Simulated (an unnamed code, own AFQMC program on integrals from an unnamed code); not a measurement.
# NHO (singlet): quantum Monte Carlo beside coupled cluster at distance N1–O2 = 1.190 Å, cc-pVDZ

Aim: compute NHO (singlet) with auxiliary-field quantum Monte Carlo on the same integrals as coupled cluster, and set the energies side by side.

The runs use the unnamed code, Gaussian basis, and an in-house AFQMC program on its integrals; all values are calculated; cc-pVDZ, frozen cores.

To be run: PBE (unrestricted); r2SCAN (unrestricted); PBE0 (unrestricted); B3LYP (unrestricted); wB97M-V (unrestricted); B2PLYP (unrestricted); CCSD(T) on RHF; CCSDT(Q) on RHF; Phaseless AFQMC, CISD trial on RHF; Phaseless AFQMC, single-determinant trial on RHF; Free-projection AFQMC, CISD trial on RHF; Free-projection AFQMC, single-determinant trial on RHF; UHF; CCSD(T) on UHF; CCSDT(Q) on UHF; Phaseless AFQMC, CISD trial on UHF; Phaseless AFQMC, single-determinant trial on UHF; Free-projection AFQMC, CISD trial on UHF; Free-projection AFQMC, single-determinant trial on UHF.

4 further runs of the same task are left out: 1 for a known fault of the program, 3 that didn't finish.

### Step 1. The system

The geometry derives from a PBE0/def2-TZVP stationary point (not a proven minimum). One bond is set to the value named and the two fragments are kept rigid.

3 atoms, charge 0, spin multiplicity 1.

Atoms are counted from 1 here; the program's logs count them from 0.

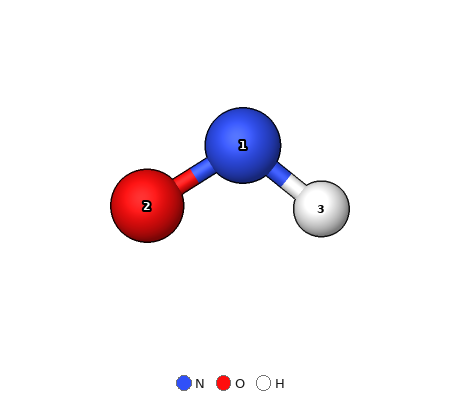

The geometry (nitrogen blue, oxygen red, hydrogen white); atoms are numbered from 1 in the order of the file.

Geometry (Å):

```
N     0.00000   -0.13392    0.58849
O     0.00000    0.06684   -0.58431
H     0.00000    0.79991    1.09709
```

### Step 2. PBE (unrestricted)

in.yaml reads:

```yaml
crystal:
  periodic: [false, false, false]
  atoms:
    - {symbol: N, position_ang: [0.000000, -0.133916, 0.588487]}
    - {symbol: O, position_ang: [0.000000, 0.066844, -0.584306]}
    - {symbol: H, position_ang: [0.000000, 0.799908, 1.097088]}
basis:
  gaussian: {orbitals: cc-pVDZ}
magnetization: {spin_polarized: true, initial_magnetization: 0}
hamiltonian: {xc: {name: PBE}}
output: {orbitals: {seedname: orbitals}}
```

Started as:

```
dft run in.yaml --threads 1 --pin off --events-out ev --progress --plain --max-ram 1382MiB
```

Output:

```text
Functional definition: PBE
  name "PBE"
  cite "Perdew, Burke & Ernzerhof, Phys. Rev. Lett. 77, 3865 (1996) doi:10.1103/PhysRevLett.77.3865"
  parent pbe
  parameter kappa = 0.804
  parameter beta = 0.06672455060314922
  exchange = pbe_x(kappa = kappa, mu = beta*pi^2/3)
  correlation = pbe_c(beta = beta)
391 factors; their error is unknown
mean field evaluation 1: about -3545.5975 eV, gradient 1.8e1 eV
mean field evaluation 2: about -3544.4473 eV, gradient 2.4e1 eV
mean field evaluation 4: about -3546.9065 eV, gradient 2.3e0 eV
mean field evaluation 8: about -3546.8984 eV, gradient 1.6e-2 eV
mean field evaluation 16: about -3546.9085 eV, gradient 6.1e-1 eV
mean field evaluation 32: about -3546.8984 eV, gradient 3.9e-5 eV
mean field -3546.91016050 eV, -130.3465442163 hartree, gradient 9.8e-6 eV, S^2 0.186561; 7 other end points of the search recorded, 0 dependent functions left out
reference -3546.91017409 eV, -130.3465447157 hartree; 8, 8 occupied and 25, 25 virtual orbitals, 391 factors
Total energy: -3546.91017409 eV, -130.3465447157 hartree
```

Wall time 1.8 s (1 thread of Arm Neoverse V1, shared host).

From the report: ⟨S²⟩ of the determinant 0.187 (pure singlet: 0.00).

### Step 3. r2SCAN (unrestricted)

in.yaml: that of step 2 with these lines changed.

```diff
@@ -9,3 +9,2 @@
 magnetization: {spin_polarized: true, initial_magnetization: 0}
-hamiltonian: {xc: {name: PBE}}
-output: {orbitals: {seedname: orbitals}}
+hamiltonian: {xc: {name: r2SCAN}}
```

Launched as before.

Output:

```text
Functional definition: r2SCAN
  name "r2SCAN"
  cite "Furness, Kaplan, Ning, Perdew & Sun, J. Phys. Chem. Lett. 11, 8208 (2020) doi:10.1021/acs.jpclett.0c02405"
  cite "Furness, Kaplan, Ning, Perdew & Sun, J. Phys. Chem. Lett. 11, 9248 (2020) doi:10.1021/acs.jpclett.0c03077"
  parent r2scan
  parameter k0 = 0.174
  parameter k1 = 0.065
  parameter a1 = 4.9479
  exchange = r2scan_x(k0 = k0, k1 = k1, a1 = a1)
  correlation = r2scan_c
391 factors; their error is unknown
mean field evaluation 1: about -3547.7373 eV, gradient 1.6e1 eV
mean field evaluation 2: about -3547.0402 eV, gradient 2.1e1 eV
mean field evaluation 4: about -3548.7264 eV, gradient 1.2e0 eV
mean field evaluation 8: about -3548.7061 eV, gradient 1.1e-1 eV
mean field evaluation 16: about -3548.7319 eV, gradient 6.7e-1 eV
mean field evaluation 32: about -3548.7062 eV, gradient 8.6e-4 eV
mean field -3548.74089219 eV, -130.4138223651 hartree, gradient 2.4e-5 eV, S^2 0.294124; 6 other end points of the search recorded, 0 dependent functions left out
reference -3548.74089636 eV, -130.4138225181 hartree; 8, 8 occupied and 25, 25 virtual orbitals, 391 factors
Total energy: -3548.74089636 eV, -130.4138225181 hartree
```

Wall time 4 s (1 thread of Arm Neoverse V1, shared host).

From the report: ⟨S²⟩ of the determinant 0.294 (pure singlet: 0.00).

### Step 4. PBE0 (unrestricted)

in.yaml: that of step 3 with these lines changed.

```diff
@@ -9,2 +9,3 @@
 magnetization: {spin_polarized: true, initial_magnetization: 0}
-hamiltonian: {xc: {name: r2SCAN}}
+hamiltonian: {xc: {name: PBE0}}
+output: {orbitals: {seedname: orbitals}}
```

Launched as before.

Output, cut to the lines that bear on the results:

```text
Functional definition: PBE0
  name "PBE0"
  cite "Adamo & Barone, J. Chem. Phys. 110, 6158 (1999) doi:10.1063/1.478522"
  cite "Perdew, Burke & Ernzerhof, Phys. Rev. Lett. 77, 3865 (1996) doi:10.1103/PhysRevLett.77.3865"
  parent pbe
[...]
309 factors; integrals over basis functions are off by at most 1.7e-3 eV
[...]
mean field -3546.73912424 eV, -130.3402587498 hartree, gradient 1.9e-5 eV, S^2 0.238791; 4 other end points of the search recorded, 0 dependent functions left out
reference -3546.73913492 eV, -130.3402591421 hartree; 8, 8 occupied and 25, 25 virtual orbitals, 309 factors
Total energy: -3546.73913492 eV, -130.3402591421 hartree
```

It took 1.3 s on 1 thread of Arm Neoverse V1, shared host.

From the report: ⟨S²⟩ of the determinant 0.239 (pure singlet: 0.00).

### Step 5. B3LYP (unrestricted)

in.yaml: that of step 4 with these lines changed.

```diff
@@ -9,3 +9,2 @@
 magnetization: {spin_polarized: true, initial_magnetization: 0}
-hamiltonian: {xc: {name: PBE0}}
-output: {orbitals: {seedname: orbitals}}
+hamiltonian: {xc: {name: B3LYP}}
```

Same command.

Output, cut to the lines that bear on the results:

```text
Functional definition: B3LYP
  name "B3LYP"
  cite "Stephens, Devlin, Chabalowski & Frisch, J. Phys. Chem. 98, 11623 (1994) doi:10.1021/j100096a001"
  cite "Becke, Phys. Rev. A 38, 3098 (1988) doi:10.1103/PhysRevA.38.3098"
  cite "Lee, Yang & Parr, Phys. Rev. B 37, 785 (1988) doi:10.1103/PhysRevB.37.785"
  cite "Vosko, Wilk & Nusair, Can. J. Phys. 58, 1200 (1980) doi:10.1139/p80-159"
[...]
309 factors; integrals over basis functions are off by at most 1.7e-3 eV
[...]
mean field -3550.53989127 eV, -130.4799343619 hartree, gradient 2.2e-5 eV, S^2 0.155646; 4 other end points of the search recorded, 0 dependent functions left out
reference -3550.54000489 eV, -130.4799385373 hartree; 8, 8 occupied and 25, 25 virtual orbitals, 309 factors
Total energy: -3550.54000489 eV, -130.4799385373 hartree
```

It took 1.4 s on 1 thread of Arm Neoverse V1, shared host.

From the report: ⟨S²⟩ of the determinant 0.156 (pure singlet: 0.00).

### Step 6. wB97M-V (unrestricted)

in.yaml: that of step 5 with these lines changed.

```diff
@@ -9,2 +9,3 @@
 magnetization: {spin_polarized: true, initial_magnetization: 0}
-hamiltonian: {xc: {name: B3LYP}}
+hamiltonian: {xc: {name: wB97M-V}}
+output: {orbitals: {seedname: orbitals}}
```

The command is unchanged.

Output, cut to the lines that bear on the results:

```text
Functional definition: wB97M-V
  name "wB97M-V"
  cite "Mardirossian & Head-Gordon, J. Chem. Phys. 144, 214110 (2016) doi:10.1063/1.4952647"
  cite "Becke, J. Chem. Phys. 107, 8554 (1997) doi:10.1063/1.475007"
  cite "Vydrov & Van Voorhis, J. Chem. Phys. 133, 244103 (2010) doi:10.1063/1.3521275"
  # Of w^i u^j: cxij and so on, Table III.
[...]
  gx(w, u) = 1 - cx + cx01*u + cx10*w
  gss(w, u) = css00 + css04*u^4 + css10*w + css20*w^2 + css43*w^4*u^3
  gos(w, u) = cos00 + cos10*w + (cos20 + cos21*u)*w^2 + (cos60 + cos61*u)*w^6
[...]
      + integral(e_c_pw_mod_opposite_spin*gos(b97_w_opposite, b97_u_opposite)) + vv10(b, c)
309 factors; integrals over basis functions are off by at most 1.7e-3 eV
75 factors; integrals over basis functions are off by at most 7.0e-6 eV
[...]
mean field -3549.56182472 eV, -130.4439910790 hartree, gradient 1.1e-5 eV, S^2 0.000000; 1 other end points of the search recorded, 0 dependent functions left out
reference -3549.56184119 eV, -130.4439916842 hartree; 8, 8 occupied and 25, 25 virtual orbitals, 309 factors
Total energy: -3549.56184119 eV, -130.4439916842 hartree
```

It took 2.8 s on 1 thread of Arm Neoverse V1, shared host.

From the report: ⟨S²⟩ of the determinant 0.000 (pure singlet: 0.00).

### Step 7. B2PLYP (unrestricted)

in.yaml: that of step 6 with these lines changed.

```diff
@@ -9,3 +9,3 @@
 magnetization: {spin_polarized: true, initial_magnetization: 0}
-hamiltonian: {xc: {name: wB97M-V}}
-output: {orbitals: {seedname: orbitals}}
+hamiltonian: {xc: {name: B2PLYP}}
+correlation: {electrons: outside_noble_gas}
```

Same command.

Output, cut to the lines that bear on the results:

```text
Functional definition: B2PLYP
  name "B2PLYP"
  cite "Grimme, J. Chem. Phys. 124, 034108 (2006) doi:10.1063/1.2148954"
  cite "Becke, Phys. Rev. A 38, 3098 (1988) doi:10.1103/PhysRevA.38.3098"
  cite "Lee, Yang & Parr, Phys. Rev. B 37, 785 (1988) doi:10.1103/PhysRevB.37.785"
[...]
309 factors; integrals over basis functions are off by at most 1.7e-3 eV
[...]
mean field -3544.38428055 eV, -130.2537198402 hartree, gradient 1.8e-6 eV, S^2 0.261376; 6 other end points of the search recorded, 0 dependent functions left out
2 core orbitals not correlated: weight in the atoms' cores, before any rotation towards them, 1.000 or more for the frozen orbitals, at most 0.000 for the correlated occupied ones
reference -3544.38435437 eV, -130.2537225529 hartree; 6, 6 occupied and 25, 25 virtual orbitals, 309 factors
second order -11.45454790 eV of doubles, -0.00000000 eV of singles
Total energy: -3547.47708230 eV, -130.3673782081 hartree
```

It took 1.9 s on 1 thread of Arm Neoverse V1, shared host.

From the report: ⟨S²⟩ of the determinant 0.261 (pure singlet: 0.00).

### Step 8. CCSD(T) on RHF

in.yaml: that of step 7 with these lines changed.

```diff
@@ -8,4 +8,3 @@
   gaussian: {orbitals: cc-pVDZ}
-magnetization: {spin_polarized: true, initial_magnetization: 0}
-hamiltonian: {xc: {name: B2PLYP}}
-correlation: {electrons: outside_noble_gas}
+magnetization: {spin_polarized: false}
+correlation: {method: ccsd_t, electrons: outside_noble_gas, hamiltonian_folder: ham}
```

Same command.

Output, cut to the lines that bear on the results:

```text
Functional definition: HF
  name "HF"
  cite "Fock, Z. Phys. 61, 126 (1930) doi:10.1007/BF01340294"
  parent pbe
[...]
309 factors; integrals over basis functions are off by at most 1.7e-3 eV
[...]
mean field -3532.03792737 eV, -129.7999997296 hartree, gradient 2.3e-6 eV, S^2 0.000000; 0 other end points of the search recorded, 0 dependent functions left out; unrestricted orbitals would lower it
2 core orbitals not correlated: weight in the atoms' cores, before any rotation towards them, 1.000 or more for the frozen orbitals, at most 0.000 for the correlated occupied ones
reference -3532.03792737 eV, -129.7999997296 hartree; 6, 6 occupied and 25, 25 virtual orbitals, 309 factors
second order -9.42121711 eV of doubles, -0.00000000 eV of singles
cycle   1  -9.35819220 eV  change    6.3e-2 eV  update   7.7e-2
[...]
cycle  12  -9.75834145 eV  change    5.9e-6 eV  update   2.7e-6
perturbative correction -0.31308321 eV, -0.0115055957 hartree
Total energy: -3542.10935203 eV, -130.1701177592 hartree
```

Run time: 0.37 s. Hardware: 1 thread of Arm Neoverse V1, shared host.

From the report: correlation -10.0714 eV; T1 0.015; largest double amplitude 0.15.

This run also writes the integrals to the folder ham.

### Step 9. CCSDT(Q) on RHF

in.yaml: that of step 8 with these lines changed.

```diff
@@ -9,2 +9,2 @@
 magnetization: {spin_polarized: false}
-correlation: {method: ccsd_t, electrons: outside_noble_gas, hamiltonian_folder: ham}
+correlation: {method: ccsdt_q, electrons: outside_noble_gas}
```

Launched as before.

Output, cut to the lines that bear on the results:

```text
Functional definition: HF
  name "HF"
  cite "Fock, Z. Phys. 61, 126 (1930) doi:10.1007/BF01340294"
  parent pbe
[...]
573 factors; integrals over basis functions are off by at most 1.8e-7 eV
[...]
mean field -3532.03796478 eV, -129.8000011043 hartree, gradient 2.2e-6 eV, S^2 0.000000; 0 other end points of the search recorded, 0 dependent functions left out; unrestricted orbitals would lower it
2 core orbitals not correlated: weight in the atoms' cores, before any rotation towards them, 1.000 or more for the frozen orbitals, at most 0.000 for the correlated occupied ones
reference -3532.03796478 eV, -129.8000011043 hartree; 6, 6 occupied and 25, 25 virtual orbitals, 573 factors
second order -9.42124583 eV of doubles, -0.00000000 eV of singles
cycle   1  -9.35819439 eV  change    6.3e-2 eV  update   8.9e-2
[...]
cycle  16  -10.08053253 eV  change   -1.3e-6 eV  update   1.3e-6
perturbative correction -0.04268508 eV, -0.0015686478 hartree
Total energy: -3542.16118239 eV, -130.1720224897 hartree
```

Run time: 3.5 s. Hardware: 1 thread of Arm Neoverse V1, shared host.

From the report: correlation -10.1232 eV; T1 0.015; largest double amplitude 0.17.

### Step 10. Phaseless AFQMC, CISD trial on RHF

It reads the integrals that the CCSD(T) run on this determinant wrote.

Started as:

```
afqmc ham --method phaseless --trial cisd --walkers 90 --populations 1 --least-time 40 --time-step 0.005 --steps-per-block 50 --equilibration-blocks 28 --max-blocks 300 --target-error 0.00042 --factor-cut 1e-05 --seed 425 --release-times 0.24,0.51,0.99,1.62,2.4 --release-step 0.03 --release-every 4 --taylor-order 6
```

Output:

```text
orbitals 31  electrons 6 6  factors 233 of 309
reference energy -129.79999973 Eh
CCSD correlation -0.35861234 Eh in 13 cycles, weight of the determinant in the CISD state 0.8857
energy of the start -130.158612 Eh
 block  time / (1/Eh)  mean weight  energy / Eh
     1     0.250  0.9990  -130.156552
     2     0.500  1.0003  -130.160512
     3     0.750  0.9988  -130.167491
     4     1.000  1.0011  -130.161810
     5     1.250  0.9978  -130.165510
     6     1.500  1.0007  -130.172653
     7     1.750  1.0038  -130.163665
     8     2.000  0.9993  -130.166207
     9     2.250  1.0015  -130.161367
    10     2.500  0.9982  -130.166010
    17     4.250  0.9993  -130.164375
    25     6.250  1.0005  -130.166403
    33     8.250  1.0010  -130.179351
    41    10.250  1.0028  -130.165126
    49    12.250  1.0013  -130.183334
    57    14.250  1.0002  -130.184247
    65    16.250  1.0028  -130.172520
    73    18.250  0.9988  -130.174579
    81    20.250  0.9985  -130.167538
    89    22.250  1.0025  -130.179417
    97    24.250  1.0002  -130.166885
   105    26.250  0.9991  -130.161596
   113    28.250  1.0028  -130.166561
   121    30.250  1.0027  -130.167318
   129    32.250  1.0021  -130.180022
   137    34.250  1.0012  -130.176375
   145    36.250  0.9982  -130.170751
   153    38.250  1.0035  -130.168775
   161    40.250  0.9978  -130.174020
   169    42.250  1.0010  -130.174126
   177    44.250  0.9987  -130.179442
   185    46.250  1.0016  -130.165535
   193    48.250  1.0002  -130.160338
   201    50.250  0.9999  -130.168831
   209    52.250  1.0007  -130.177287
   217    54.250  0.9972  -130.182286
   225    56.250  1.0024  -130.163658
   233    58.250  0.9986  -130.169212
   241    60.250  1.0025  -130.183380
   249    62.250  1.0034  -130.169176
   257    64.250  0.9979  -130.165872
   265    66.250  1.0002  -130.162425
   273    68.250  0.9990  -130.193032
   281    70.250  1.0000  -130.173275
   289    72.250  1.0000  -130.172855
   297    74.250  0.9996  -130.172349
   305    76.250  0.9998  -130.165679
   313    78.250  1.0004  -130.174083
   321    80.250  1.0005  -130.183853
blocks merged  error / Eh  count
     1  0.000552  300
     2  0.000668  150
     4  0.000743  75
     8  0.000886  37
    16  0.000777  18
    32  0.000543  9
released: time / (1/Eh)  energy / Eh  error  mean overlap
  0.24  -130.172333  0.000748  0.9996
  0.51  -130.172493  0.000773  0.9870
  0.99  -130.172166  0.000711  0.9857
  1.62  -130.172692  0.000846  0.9837
  2.40  -130.173316  0.001121  0.9807
energy -130.172236 +/- 0.000886 Eh
```

Energy -3542.1670 ± 0.0241 eV. Caveats: constraint bias not in the error; error above the target.

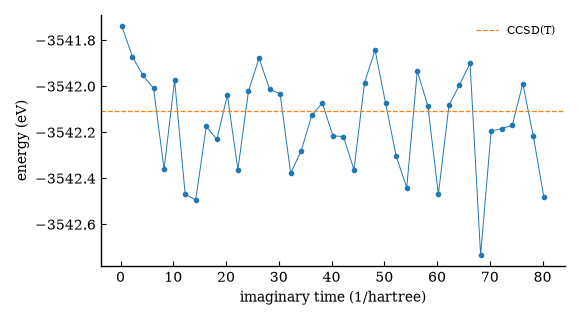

Block energies along the walk.

### Step 11. Phaseless AFQMC, single-determinant trial on RHF

It reads the integrals that the CCSD(T) run on this determinant wrote.

Started as:

```
afqmc ham --method phaseless --trial hf --walkers 180 --populations 1 --least-time 40 --time-step 0.005 --steps-per-block 20 --equilibration-blocks 112 --max-blocks 600 --target-error 0.00126 --factor-cut 1e-05 --seed 9002 --taylor-order 6
```

Output:

```text
orbitals 31  electrons 6 6  factors 233 of 309
reference energy -129.79999973 Eh
CCSD correlation -0.35861234 Eh in 13 cycles, weight of the determinant in the CISD state 0.8857
energy of the start -129.800000 Eh
 block  time / (1/Eh)  mean weight  energy / Eh
     1     0.100  1.0024  -129.921437
     2     0.200  1.0032  -129.991837
     3     0.300  1.0020  -130.029008
     4     0.400  1.0047  -130.040042
     5     0.500  1.0026  -130.092177
     6     0.600  1.0014  -130.096137
     7     0.700  0.9986  -130.126001
     8     0.800  0.9990  -130.134410
     9     0.900  0.9990  -130.133147
    10     1.000  0.9994  -130.125808
    18     1.800  1.0024  -130.145503
    35     3.500  1.0002  -130.139965
    52     5.200  0.9982  -130.166711
    69     6.900  0.9992  -130.196444
    86     8.600  0.9989  -130.154059
   103    10.300  0.9988  -130.216043
   120    12.000  1.0009  -130.174440
   137    13.700  1.0001  -130.194037
   154    15.400  1.0004  -130.183836
   171    17.100  1.0005  -130.203115
   188    18.800  1.0011  -130.144401
   205    20.500  1.0014  -130.222248
   222    22.200  0.9989  -130.143422
   239    23.900  0.9992  -130.162096
   256    25.600  0.9993  -130.178930
   273    27.300  0.9974  -130.159349
   290    29.000  1.0028  -130.228235
   307    30.700  1.0009  -130.189301
   324    32.400  0.9983  -130.197007
   341    34.100  1.0014  -130.201508
   358    35.800  1.0003  -130.185320
   375    37.500  0.9987  -130.163439
   392    39.200  1.0021  -130.165382
   409    40.900  0.9988  -130.160255
   426    42.600  1.0005  -130.208820
   443    44.300  0.9997  -130.235249
   460    46.000  0.9978  -130.167161
   477    47.700  1.0014  -130.156047
   494    49.400  0.9991  -130.121762
   511    51.100  1.0021  -130.186210
   528    52.800  1.0014  -130.152020
   545    54.500  1.0003  -130.162106
   562    56.200  1.0005  -130.206556
   579    57.900  0.9990  -130.178846
   596    59.600  0.9997  -130.146984
   613    61.300  0.9989  -130.165173
   630    63.000  0.9994  -130.246241
   647    64.700  1.0002  -130.157680
   664    66.400  1.0011  -130.183836
   681    68.100  1.0009  -130.176452
   698    69.800  1.0011  -130.152993
blocks merged  error / Eh  count
     1  0.001248  600
     2  0.001613  300
     4  0.002006  150
     8  0.002461  75
    16  0.002625  37
    32  0.003239  18
    64  0.003664  9
energy -130.175182 +/- 0.003239 Eh
```

Energy -3542.2472 ± 0.0881 eV. Caveats: constraint bias not in the error; error above the target.

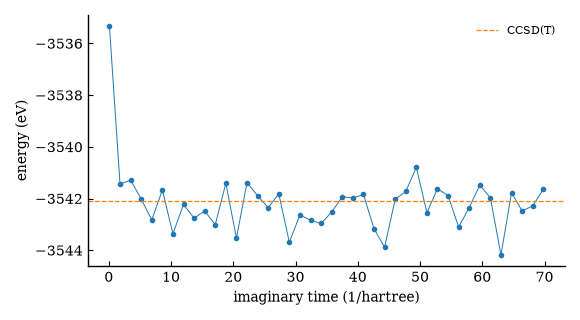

Block energies along the walk.

### Step 12. Free-projection AFQMC, CISD trial on RHF

It reads the integrals that the CCSD(T) run on this determinant wrote.

Started as:

```
afqmc ham --method free --trial cisd --walkers 90 --time-step 0.03 --max-blocks 80 --target-error 0.00042 --factor-cut 1e-05 --seed 9439 --times 0,0.21,0.42,0.81,1.2,1.8,2.4,3 --taylor-order 8
```

Output:

```text
orbitals 31  electrons 6 6  factors 233 of 309
reference energy -129.79999973 Eh
CCSD correlation -0.35861234 Eh in 13 cycles, weight of the determinant in the CISD state 0.8857
repeat  energy at the last time / Eh  error
    10  -130.174674  0.004927
    20  -130.177110  0.003211
    30  -130.175099  0.002398
    40  -130.174476  0.001821
    50  -130.173940  0.001565
    60  -130.173101  0.001370
    70  -130.172817  0.001195
    80  -130.172644  0.001077
time / (1/Eh)  energy / Eh  error  mean overlap
  0.00  -130.158125  0.000563  1.1272
  0.21  -130.166054  0.000491  1.1288
  0.42  -130.168302  0.000457  1.1339
  0.81  -130.169855  0.000456  1.1476
  1.20  -130.171134  0.000543  1.1579
  1.80  -130.172822  0.000777  1.1534
  2.40  -130.170783  0.000809  1.1777
  3.00  -130.172644  0.001077  1.1807
energy -130.172644 +/- 0.001077 Eh
```

Energy -3542.1781 ± 0.0293 eV. Caveats: remainder of the start not in the error; error above the target.

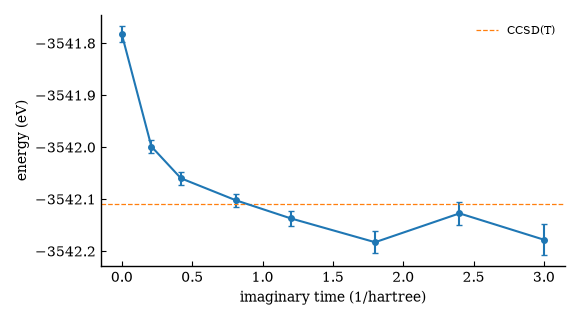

Energy against projection time, with error bars.

### Step 13. Free-projection AFQMC, single-determinant trial on RHF (settings varied)

It reads the integrals that the CCSD(T) run on this determinant wrote.

Started as:

```
afqmc ham --method free --trial hf --walkers 20 --time-step 0.05 --max-blocks 30 --target-error 0.00084 --factor-cut 0.001 --seed 1372 --times 0,2,5,8,12 --taylor-order 8
```

Output:

```text
orbitals 31  electrons 6 6  factors 164 of 309
reference energy -129.79999973 Eh
CCSD correlation -0.35859417 Eh in 13 cycles, weight of the determinant in the CISD state 0.8857
Error: the cluster equations did not converge
```

No energy. The run doesn't count as converged.

[end of part 1 of 2]
